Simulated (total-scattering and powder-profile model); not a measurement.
# G(r) of MnCoAs with X-rays and with neutrons

MnCoAs, orthorhombic, space group Pnma (No. 62), a = 6.135 Å, b = 3.623 Å and c = 6.961 Å (computed by DFT). Both functions were computed from this structure, cut at Q = 25 Å⁻¹.

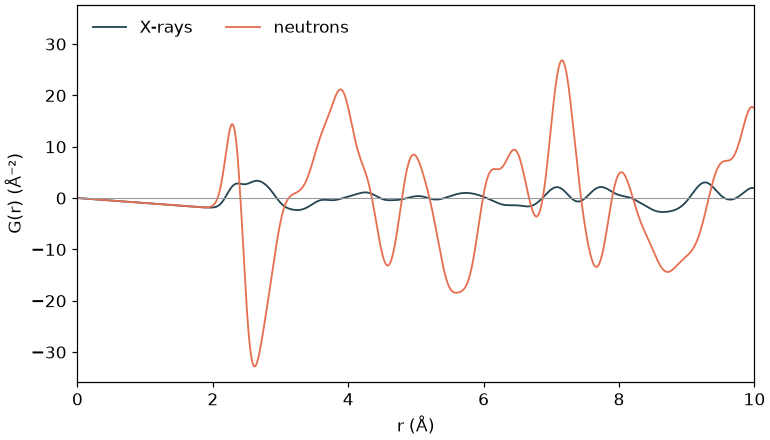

Every pair of atoms contributes at the same distance to both curves, but not with the same weight, since it counts by the product of what both atoms scatter. As–As pairs, nearest at 3.53 Å, have a weight of 1.36 with X-rays and 13.67 with neutrons (1 would be a pair of average scatterers). X-rays weigh atoms by their electrons (As 33, Co 27 and Mn 25), neutrons by nuclear scattering lengths (As 6.6 fm, Co 2.5 fm and Mn −3.7 fm). The structure is taken as given: this run doesn't tell whether it is the form that the compound takes at room conditions.
